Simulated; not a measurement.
# How the atoms sit in LaS₂

LaS₂ in the monoclinic space group P2₁/c, a = 8.107 Å, b = 4.073 Å, c = 8.071 Å and β = 90.1°. This is the relaxed structure, by PBEsol.

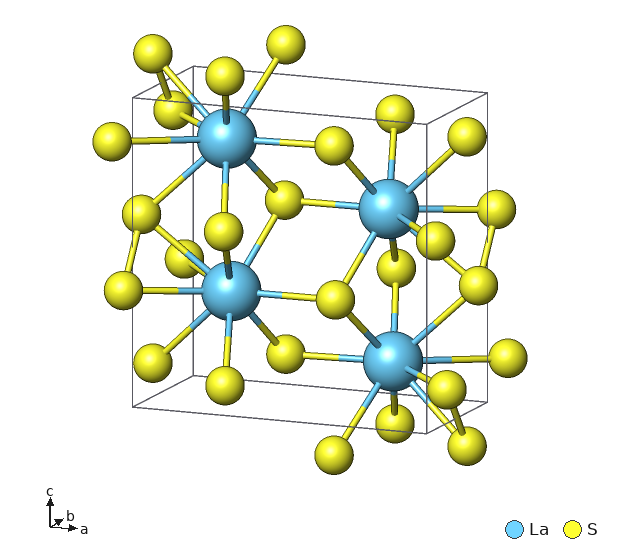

The frame is the conventional cell. Atoms beyond the cell are drawn where they complete the neighbours of those inside.

Around each La lie nine S, 2.85–3.19 Å away. The bonds link all atoms into one three-dimensional net.

The conventional cell holds 4 formula units in 266.5 Å³, which makes a density of 5.06 g/cm³. The run says nothing on whether this crystal structure is the stable one.

Cost of the run (cell relaxation, PBEsol, LaS2, 12 atoms, k-mesh 4×7×4, cutoff 420 eV): 2.2 min of wall time on 2 threads of Arm Neoverse V2, shared host.
